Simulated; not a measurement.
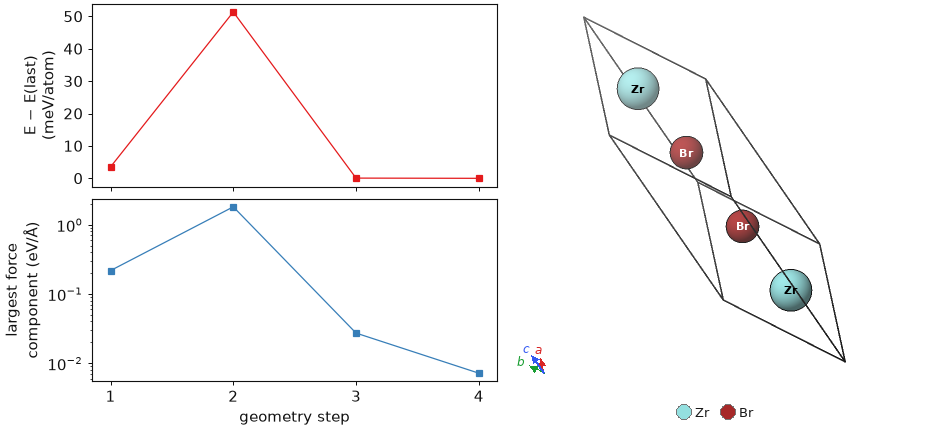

Beside the plot: the structure at the start.

History of a geometry optimisation. The volume is held, while cell shape and atoms may move. A closing SCF on a freshly chosen basis isn't drawn.

```
crystal:
  lattice:
    - [1.7688375187, 1.0212388176, 9.6085488591]
    - [-1.7688375187, 1.0212388176, 9.6085488591]
    - [0.0, -2.0424776351, 9.6085488591]
  atoms:
    - { symbol: Zr, position: [0.207604248, 0.207604248, 0.207604248] }
    - { symbol: Zr, position: [0.792395752, 0.792395752, 0.792395752] }
    - { symbol: Br, position: [0.3928315779, 0.3928315779, 0.3928315779] }
    - { symbol: Br, position: [0.6071684221, 0.6071684221, 0.6071684221] }
basis:
  ecutwfc: 420
kpoints:
  mp_grid: { grid: [15, 15, 15] }
hamiltonian:
  xc: pbe
  dispersion: d3bj
scf:
  occupations: { method: gaussian, width: 0.1 }
output:
  forces: true
  eigenvalues: true
  stress: true
relax:
  adjacent_minimum: "off"
  f_tol: 0.01
  max_steps: 30
  cell: { stress_tol: 0.1, fix: [volume] }
magnetization:
  spin_polarized: true
```

Command:
```bash
dft run input.yaml --threads 1 --pin off --max-ram 2560MiB --backend cpu --events-out ev --progress --plain --runs-dir out
```

Question: How did the optimisation end?

Answer: The optimisation met its thresholds at geometry 4, counting the start as the first. The energy fell by about 3.5 meV/atom from the first step to the last. Step 2 went uphill and was rejected by the line search. The largest force component goes from about 0.22 eV/Å at the start to 7 × 10⁻³ eV/Å at the end, with a peak of 1.8 eV/Å at step 2. The cell changes shape at fixed volume (not drawn): a, b and c change by +1 %, +1 % and +1 %.

Run time: the run behind this (4 atoms in its input) took 3.6 min of wall time on one thread (processor not recorded). The program was a development build.
